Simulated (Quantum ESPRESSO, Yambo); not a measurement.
# LiNbO3 (R3c): changed settings of a GW run in Yambo

Aim: change inputs of a GW run on LiNbO3 (R3c) and see what moves.

Main program and level: Yambo 5.3.0; PBE and many-body steps on it, plane waves.

**1. Starting point**

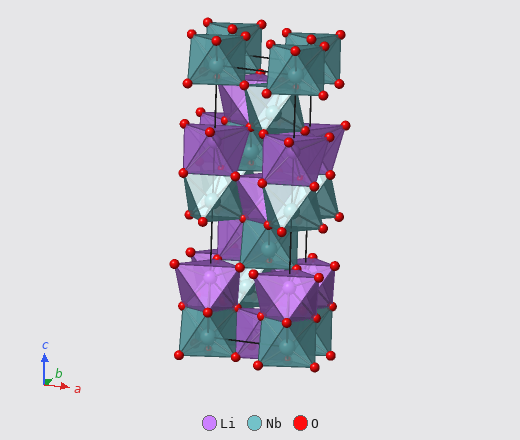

The cell as given, slightly off an axis (lithium purple, niobium teal, oxygen red). This picture shows the conventional cell, with its axes. Some periodic images of atoms are drawn too.

Coordinates:

```cif
data_structure
_symmetry_space_group_name_H-M 'R3c:H'
_symmetry_Int_Tables_number 161
_cell_length_a 5.1516
_cell_length_b 5.1516
_cell_length_c 13.8690
_cell_angle_alpha 90.000
_cell_angle_beta 90.000
_cell_angle_gamma 120.000
_cell_volume 318.76
loop_
_atom_site_label
_atom_site_type_symbol
_atom_site_symmetry_multiplicity
_atom_site_Wyckoff_symbol
_atom_site_fract_x
_atom_site_fract_y
_atom_site_fract_z
_atom_site_occupancy
Li1 Li 6 a 0.66667 0.33333 0.05183 1
Nb1 Nb 6 a 0.66667 0.33333 0.33328 1
O1 O 18 b 0.01050 0.38222 0.26991 1
```

The cell and positions come from the Crystallography Open Database and are kept as given unless a step says otherwise.

**2. Base**

This step: Yambo 5.3.0; G0W0 on PBE, plane waves, norm-conserving pseudopotentials.

Now the one-shot GW correction: screening in the RPA, then the self-energy of the levels asked for.

Contents of gw1.in:

```
HF_and_locXC
gw0
dyson
ppa
em1d
rim_cut
RandQpts= 1000000
RandGvec= 1 RL
EXXRLvcs= 74 Ry
VXCRLvcs= 296 Ry
Chimod= "HARTREE"
% BndsRnXp
 1 | 125 |
%
NGsBlkXp= 7.5 Ry
% LongDrXp
 1 | 1 | 1 |
%
% GbndRnge
 1 | 125 |
%
DysSolver= "n"
ExtendOut
PPAPntXp= 27.21138 eV
% QPkrange
 1 | 1 | 33 | 36 |
 14 | 14 | 33 | 36 |
%
```

Run with:

```bash
$ OMP_NUM_THREADS=2 mpirun -n 2 yambo -F gw1.in -J gw1 -C gw1 > gw1.log
```

Output:

```text
 Yambo, version 5.3.0

 [02] CORE Variables Setup
 =========================

  [... cell, symmetries and grids as in the set-up ...]

  [02.05] Energies & Occupations
  ==============================

  [X] === General ===
  [X] Electronic Temperature                        :  0.000000  0.000000 [eV K]
  [X] Bosonic    Temperature                        :  0.000000  0.000000 [eV K]
  [X] Finite Temperature mode                       : no
  [X] El. density                                   :  0.63999E+24 [cm-3]
  [X] Fermi Level                                   :  7.286109 [eV]

  [X] === Gaps and Widths ===
  [X] Conduction Band Min                           :  3.615965 [eV]
  [X] Valence Band Max                              :  0.000000 [eV]
  [X] Filled Bands                                  :   34
  [X] Empty Bands                                   :   35  125
  [X] Direct Gap                                    :  3.618314 [eV]
  [X] Direct Gap localized at k                     :  1
  [X] Indirect Gap                                  :  3.615965 [eV]
  [X] Indirect Gap between kpts                     :   1  14
  [X] Last valence band width                       :  0.310138 [eV]
  [X] 1st conduction band width                     :  1.054799 [eV]

 [03] Transferred momenta grid and indexing
 ==========================================

 IBZ Q-points                                      :  14
 BZ  Q-points                                      :   64

 K/Q-points units:
 rlu = crystal or reduced units; cc = cartesian coordinates; iku = interal k-units

 Q [ 1]         [rlu]:  0.000000  0.000000  0.000000
 Q [ 2]         [rlu]:  0.30242E-16  0.43550E-16  0.25000
 Q [ 3]         [rlu]: -0.60485E-16 -0.87101E-16 -0.50000
 Q [ 4]         [rlu]: -0.58627E-17  0.25000      0.25000
 Q [ 5]         [rlu]: -0.48574E-16  0.25000      0.50000
 Q [ 6]         [rlu]: -0.23169E-16  0.25000     -0.25000
 Q [ 7]         [rlu]:  0.67237E-16 -0.50000     -0.50000
 Q [ 8]         [rlu]:  0.250000  0.250000  0.250000
 Q [ 9]         [rlu]:  0.250000  0.250000  0.500000
 Q [10]         [rlu]:  0.250000  0.250000 -0.250000
 Q [11]         [rlu]:  0.250000  0.500000  0.500000
 Q [12]         [rlu]:  0.250000  0.500000  0.750000
 Q [13]         [rlu]: -0.500000 -0.500000 -0.500000
 Q [14]         [rlu]: -0.25000      0.86495E-17 -0.50000

 [04] Coloumb potential Random Integration (RIM)
 ===============================================

  [04.01] RIM initialization
  ==========================

  * Diagonal components only detected *

  8 x (sBL volume)        :  0.043243 [a.u.]
  sBZ random points       :  1000000
  Points outside the sBZ  :   7967565
  RL volume               :  0.345943 [a.u.]
  Integrated volume       :  0.347351 [a.u.]

  [04.02] RIM integrals
  =====================

  Gamma point sphere radius             :  0.063668 [a.u.]
  Points outside the sphere             :   800538
  [Int_sBZ(q=0) 1/q^2]*(Vol_sBZ)^(-1/3) =:  7.771864
                                 should be <:  7.795600

  Summary of Coulomb integrals for non-metallic bands |Q|[au] RIM/Bare

  Q [1] 0.100000E-4 0.996955 * Q [8] 0.179803 1.045448
  Q [2] 0.195718 1.076413 * Q [4] 0.221544 1.069528
  Q [9] 0.303624 1.027981 * Q [6] 0.322707 1.032449
  Q [11] 0.352869 1.021142 * Q [13] 0.359606 1.016316
  Q [14] 0.369417 1.024018 * Q [5] 0.369417 1.024253
  Q [10] 0.377420 1.024338 * Q [3] 0.391436 1.021889
  Q [7] 0.443089 1.017236 * Q [12] 0.483173 1.013877

 [05] Dipoles
 ============

  [05.01] Setup: observables and procedures
  =========================================

  [WARNING] [x,Vnl] slows the Dipoles computation. To neglect it rename the ns.kb_pp file

 [06] Dynamic Dielectric Matrix (PPA)
 ====================================

 [WR./gw1//ndb.pp]---------------------------------------------------------------
  Brillouin Zone Q/K grids (IBZ/BZ)                :   14   64   14   64
  RL vectors                                       :   9367 [WF]
  Coulomb cutoff potential                         : none
[...]
X matrix size                                    :  295
  X band range                                     :    1  125
  X e/h energy range                               : -1.000000 -1.000000 [eV]
  X Time ordering                                  : R
  X Hxc Kernel                                     : HARTREE
  X Drude frequency                                :  0.000000  0.000000
  X poles                                          :  100.0000 [o/o]
  RL vectors in the sum                            :   9367
  [r,Vnl] included                                 : yes
  Field direction                                  :  0.577350E-5  0.577350E-5  0.577350E-5
  BZ energy Double Grid                            : no
  BZ energy DbGd points                            : 0
  BZ Q point size factor                           : -1.000000
  X Optical Averaged directions                    : none

 [07] Local Exchange-Correlation + Non-Local Fock
 ================================================

 [VXC] Plane waves :   61661
 [EXS] Plane waves :   7763

 QP @ state[ 1 ] K range:  1  1
 QP @ state[ 1 ] b range:   33   36
 QP @ state[ 2 ] K range:  14  14
 QP @ state[ 2 ] b range:   33   36

 [xc] Functional : Perdew, Burke & Ernzerhof(X)+Perdew, Burke & Ernzerhof(C)
 [xc] LIBXC used to calculate xc functional
  PP Number of Atomic Species                      :  3
  NLCC RL compoments                               :   61661
  PP Number of Atomic Species                      :  3
  NLCC RL compoments                               :   61661

 [xc] E_xc :  -38.34309 [Ha]
      E_xc :  -76.68619 [Ry]

  Local XC kind (lXC) : Perdew, Burke & Ernzerhof(X)+Perdew, Burke & Ernzerhof(C)
  Non-Local XC kind (nlXC) : Hartree-Fock

  Corrections @ K [1] :  [eV]
 <33|nlXC|33> = -24.86438  0.32973E-17 <33|lXC|33> = -19.86540  0.47204E-15
 <34|nlXC|34> = -24.86441 -0.23252E-17 <34|lXC|34> = -19.86544 -0.94408E-16
 <35|nlXC|35> = -11.40950 -0.34563E-18 <35|lXC|35> = -17.11427 -0.37763E-15
 <36|nlXC|36> = -11.40949 -0.14131E-18 <36|lXC|36> = -17.11426  0.17702E-16

  Corrections @ K [14] :  [eV]
 <33|nlXC|33> = -24.66870  0.10796E-16 <33|lXC|33> = -19.69235  0.000000
 <34|nlXC|34> = -24.82503 -0.16618E-16 <34|lXC|34> = -19.75561  0.37763E-15
 <35|nlXC|35> = -11.31230  0.71227E-19 <35|lXC|35> = -17.05607 -0.11801E-15
 <36|nlXC|36> = -11.71879  0.37903E-18 <36|lXC|36> = -17.47250  0.14161E-15

  [07.01] Hartree-Fock occupations report
  =======================================

  [Hartree-Fock] === General ===
  [Hartree-Fock] Electronic Temperature             :  0.000000  0.000000 [eV K]
  [Hartree-Fock] Bosonic    Temperature             :  0.000000  0.000000 [eV K]
  [Hartree-Fock] Finite Temperature mode            : no
  [Hartree-Fock] El. density                        :  0.63999E+24 [cm-3]
  [Hartree-Fock] Fermi Level                        :  7.286109 [eV]

  [Hartree-Fock] === Gaps and Widths ===
  [Hartree-Fock] Conduction Band Min                :  3.615965 [eV]
  [Hartree-Fock] Valence Band Max                   : -0.022413 [eV]
  [Hartree-Fock] Filled Bands                       :   34
  [Hartree-Fock] Empty Bands                        :   35  125
  [Hartree-Fock] Direct Gap                         :  3.726592 [eV]
  [Hartree-Fock] Direct Gap localized at k          :   5
  [Hartree-Fock] Indirect Gap                       :  3.638378 [eV]
  [Hartree-Fock] Indirect Gap between kpts          :   8   5
  [Hartree-Fock] Last valence band width            :  5.157628 [eV]
  [Hartree-Fock] 1st conduction band width          :  5.743769 [eV]

 [08] Dyson equation: Newton solver
 ==================================

  [08.01] G0W0 (W PPA)
  ====================

  [  GW  ] Bands range     :    1  125
  [GW/PPA] G damping       :  0.100000 [eV]

  QP @ state[ 1 ] K range:  1  1
  QP @ state[ 1 ] b range:   33   36
  QP @ state[ 2 ] K range:  14  14
  QP @ state[ 2 ] b range:   33   36

   Sc/G bands                                       :    1  125
   Sc/G damping                                     :  0.100000 ev
   Sc bands terminator                              : no
   Sx RL components                                 :   7763

   QP @ state[ 1 ] K range                          :  1  1
   QP @ state[ 1 ] b range                          :   33   36
   QP @ state[ 2 ] K range                          :  14  14
   QP @ state[ 2 ] b range                          :   33   36
   GF energies kind                                 : Perdew, Burke & Ernzerhof(X)+Perdew, Burke & Ernzerhof(C)
   GF WF`s kind                                     : Perdew, Burke & Ernzerhof(X)+Perdew, Burke & Ernzerhof(C)
   Xs energies kind                                 : Perdew, Burke & Ernzerhof(X)+Perdew, Burke & Ernzerhof(C)
   Xs WF`s kind                                     : Perdew, Burke & Ernzerhof(X)+Perdew, Burke & Ernzerhof(C)

 [11] Game Over & Game summary
```

Elapsed: 9.1 min, on 2 MPI ranks of Arm Neoverse V1, shared host; peak memory 2.4 GiB; 35 min of CPU time.

Numbers from this step:

```
G0W0 gap on the points computed              : 5.234 eV
starting gap on the mesh                     : 3.616 eV
k of the valence top                         : 0, 0, 0
k of the conduction bottom                   : -0.25, 0, 0.5
least direct G0W0 gap on the computed points : 5.249 eV
Z at the valence top                         : 0.7743
Z at the conduction bottom                   : 0.8130
```

The gap on the mesh goes from 3.62 eV to 5.23 eV, a correction of +1.62 eV.

**3. Scissors in G**

gw2.in, as its differences from gw1.in of step 2:

```diff
@@ -28 +28,4 @@
 %
+% GfnQP_E
+ 0.5 | 1.0 | 1.0 |
+%
```

Run with:

```bash
$ OMP_NUM_THREADS=2 mpirun -n 2 yambo -F gw2.in -J gw2,gw1_W -C gw2 > gw2.log
```

Output:

```text
 Yambo, version 5.3.0

 [02] CORE Variables Setup
 =========================

  [... cell, symmetries and grids as in the set-up ...]

  [02.05] Energies & Occupations
  ==============================

  [X] === General ===
  [X] Electronic Temperature                        :  0.000000  0.000000 [eV K]
  [X] Bosonic    Temperature                        :  0.000000  0.000000 [eV K]
  [X] Finite Temperature mode                       : no
  [X] El. density                                   :  0.63999E+24 [cm-3]
  [X] Fermi Level                                   :  7.286109 [eV]

  [X] === Gaps and Widths ===
  [X] Conduction Band Min                           :  3.615965 [eV]
  [X] Valence Band Max                              :  0.000000 [eV]
  [X] Filled Bands                                  :   34
  [X] Empty Bands                                   :   35  125
  [X] Direct Gap                                    :  3.618314 [eV]
  [X] Direct Gap localized at k                     :  1
  [X] Indirect Gap                                  :  3.615965 [eV]
  [X] Indirect Gap between kpts                     :   1  14
  [X] Last valence band width                       :  0.310138 [eV]
  [X] 1st conduction band width                     :  1.054799 [eV]

 [03] Transferred momenta grid and indexing
 ==========================================

 IBZ Q-points                                      :  14
 BZ  Q-points                                      :   64

 K/Q-points units:
 rlu = crystal or reduced units; cc = cartesian coordinates; iku = interal k-units

 Q [ 1]         [rlu]:  0.000000  0.000000  0.000000
 Q [ 2]         [rlu]:  0.30242E-16  0.43550E-16  0.25000
 Q [ 3]         [rlu]: -0.60485E-16 -0.87101E-16 -0.50000
[...]
[G+QP] Indirect Gap between kpts                  :   1  14
  [G+QP] Last valence band width                    :  0.310138 [eV]
  [G+QP] 1st conduction band width                  :  1.054799 [eV]

  [coarse-grid] Minimum Bare Gap        [ev]:  3.615965
  [coarse-grid] Minimum Gap Correction  [ev]:  0.500000

  Eqp @ K [ 1]
  -54.11269 -54.09744 -42.55728 -42.55469 -30.44883 -30.44883 -30.36712 -30.29001
  -30.29001 -30.18041 -16.89526 -16.22849 -16.22849 -15.32459 -15.10845 -15.10845
  -4.416750 -4.416750 -4.208237 -4.147975 -4.147975 -3.252457 -2.101803 -2.013288
[...]
Eqp @ K [ 2]
[...]
Eqp @ K [ 3]
[...]
Eqp @ K [ 8]
[...]
Eqp @ K [ 9]
[...]
[... 37 further rows ...]
   17.89311  18.19579  18.59461  19.42380  19.62623  20.29313  21.00507  21.33341
   21.60191  22.50478  22.76706  23.18412  24.27897  24.87716  25.56150  26.39467

 [06] Dipoles
 ============

  [06.01] Setup: observables and procedures
  =========================================

 [07] Dynamic Dielectric Matrix (PPA)
 ====================================

   Sc/G bands                                       :    1  125
   Sc/G damping                                     :  0.100000 ev
   Sc bands terminator                              : no
   Sx RL components                                 :   7763

   QP @ state[ 1 ] K range                          :  1  1
   QP @ state[ 1 ] b range                          :   33   36
   QP @ state[ 2 ] K range                          :  14  14
   QP @ state[ 2 ] b range                          :   33   36
   GF energies kind                                 : Perdew, Burke & Ernzerhof(X)+Perdew, Burke & Ernzerhof(C)+ user defined corrections @E
   GF WF`s kind                                     : Perdew, Burke & Ernzerhof(X)+Perdew, Burke & Ernzerhof(C)
   Xs energies kind                                 : Perdew, Burke & Ernzerhof(X)+Perdew, Burke & Ernzerhof(C)
   Xs WF`s kind                                     : Perdew, Burke & Ernzerhof(X)+Perdew, Burke & Ernzerhof(C)

 [12] Game Over & Game summary
```

The job ended after 92 s (2 MPI ranks; peak memory 2.4 GiB).

This step gave:

```
G0W0 gap on the points computed              : 5.303 eV
starting gap on the mesh                     : 3.616 eV
k of the valence top                         : 0, 0, 0
k of the conduction bottom                   : -0.25, 0, 0.5
least direct G0W0 gap on the computed points : 5.317 eV
Z at the valence top                         : 0.7749
Z at the conduction bottom                   : 0.8177
```

The program's own table gives 5.394 eV, which is too large where the input levels are shifted: this version takes Σc at the unshifted level E₀, yet steps from the shifted one. The value above is the Newton step from E₀, E₀ + Z(Σc + Σx − Vxc), rebuilt from the printed columns.

**4. Exchange cutoff**

gw5.in, as its differences from gw2.in of step 3:

```diff
@@ -8,3 +8,3 @@
 RandGvec= 1 RL
-EXXRLvcs= 74 Ry
+EXXRLvcs= 148 Ry
 VXCRLvcs= 296 Ry
@@ -28,4 +28 @@
 %
-% GfnQP_E
- 0.5 | 1.0 | 1.0 |
-%
```

Run with:

```bash
$ OMP_NUM_THREADS=2 mpirun -n 2 yambo -F gw5.in -J gw5,gw1_W -C gw5 > gw5.log
```

Output:

```text
 Yambo, version 5.3.0

 [02] CORE Variables Setup
 =========================

  [... cell, symmetries and grids as in the set-up ...]

  [02.05] Energies & Occupations
  ==============================

  [X] === General ===
  [X] Electronic Temperature                        :  0.000000  0.000000 [eV K]
  [X] Bosonic    Temperature                        :  0.000000  0.000000 [eV K]
  [X] Finite Temperature mode                       : no
  [X] El. density                                   :  0.63999E+24 [cm-3]
  [X] Fermi Level                                   :  7.286109 [eV]

  [X] === Gaps and Widths ===
  [X] Conduction Band Min                           :  3.615965 [eV]
  [X] Valence Band Max                              :  0.000000 [eV]
  [X] Filled Bands                                  :   34
  [X] Empty Bands                                   :   35  125
  [X] Direct Gap                                    :  3.618314 [eV]
  [X] Direct Gap localized at k                     :  1
  [X] Indirect Gap                                  :  3.615965 [eV]
  [X] Indirect Gap between kpts                     :   1  14
  [X] Last valence band width                       :  0.310138 [eV]
  [X] 1st conduction band width                     :  1.054799 [eV]

 [03] Transferred momenta grid and indexing
 ==========================================

 IBZ Q-points                                      :  14
 BZ  Q-points                                      :   64

 K/Q-points units:
 rlu = crystal or reduced units; cc = cartesian coordinates; iku = interal k-units

 Q [ 1]         [rlu]:  0.000000  0.000000  0.000000
 Q [ 2]         [rlu]:  0.30242E-16  0.43550E-16  0.25000
 Q [ 3]         [rlu]: -0.60485E-16 -0.87101E-16 -0.50000
[...]
Q [ 8]         [rlu]:  0.250000  0.250000  0.250000
 Q [ 9]         [rlu]:  0.250000  0.250000  0.500000
 Q [10]         [rlu]:  0.250000  0.250000 -0.250000
 Q [11]         [rlu]:  0.250000  0.500000  0.500000
 Q [12]         [rlu]:  0.250000  0.500000  0.750000
 Q [13]         [rlu]: -0.500000 -0.500000 -0.500000
 Q [14]         [rlu]: -0.25000      0.86495E-17 -0.50000

 [04] Coloumb potential Random Integration (RIM)
 ===============================================

 Summary of Coulomb integrals for non-metallic bands |Q|[au] RIM/Bare

 Q [1] 0.100000E-4 0.996955 * Q [8] 0.179803 1.045448
 Q [2] 0.195718 1.076413 * Q [4] 0.221544 1.069528
 Q [9] 0.303624 1.027981 * Q [6] 0.322707 1.032449
 Q [11] 0.352869 1.021142 * Q [13] 0.359606 1.016316
 Q [14] 0.369417 1.024018 * Q [5] 0.369417 1.024253
 Q [10] 0.377420 1.024338 * Q [3] 0.391436 1.021889
 Q [7] 0.443089 1.017236 * Q [12] 0.483173 1.013877

 [05] Dipoles
 ============

  [05.01] Setup: observables and procedures
  =========================================

 [06] Dynamic Dielectric Matrix (PPA)
 ====================================

   Sc/G bands                                       :    1  125
   Sc/G damping                                     :  0.100000 ev
   Sc bands terminator                              : no
   Sx RL components                                 :  21813

   QP @ state[ 1 ] K range                          :  1  1
   QP @ state[ 1 ] b range                          :   33   36
   QP @ state[ 2 ] K range                          :  14  14
   QP @ state[ 2 ] b range                          :   33   36
   GF energies kind                                 : Perdew, Burke & Ernzerhof(X)+Perdew, Burke & Ernzerhof(C)
   GF WF`s kind                                     : Perdew, Burke & Ernzerhof(X)+Perdew, Burke & Ernzerhof(C)
   Xs energies kind                                 : Perdew, Burke & Ernzerhof(X)+Perdew, Burke & Ernzerhof(C)
   Xs WF`s kind                                     : Perdew, Burke & Ernzerhof(X)+Perdew, Burke & Ernzerhof(C)

 [11] Game Over & Game summary
```

Wall time 93 s (2 MPI ranks); peak memory 2.4 GiB.

Numbers from this step:

```yaml
g0w0_gap_on_the_points_computed: 5.236 eV
starting_gap_on_the_mesh: 3.616 eV
k_of_the_valence_top: 0, 0, 0
k_of_the_conduction_bottom: -0.25, 0, 0.5
least_direct_g0w0_gap_on_the_computed_points: 5.250 eV
z_at_the_valence_top: 0.7743
z_at_the_conduction_bottom: 0.8130
```

(Part 1 of 2 ends here.)

[Paths, hosts, dates, memory and timing lines, banners, echoed tables and standing remarks are left out of the program output.]

[Logs are printed without paths, hosts, clocks, repeated set-up lines and the standing remarks that a program may print on its own settings, such as how far it seeks lower states.]

[Runs of the session that timed out or met a known fault of the program may be left out.]

[Hosts, paths, dates, database ids (printed as entryN), source tags and the programs' standing remarks are cut or masked in the printed files.]

[This study's Quantum ESPRESSO runs used version 7.5.]
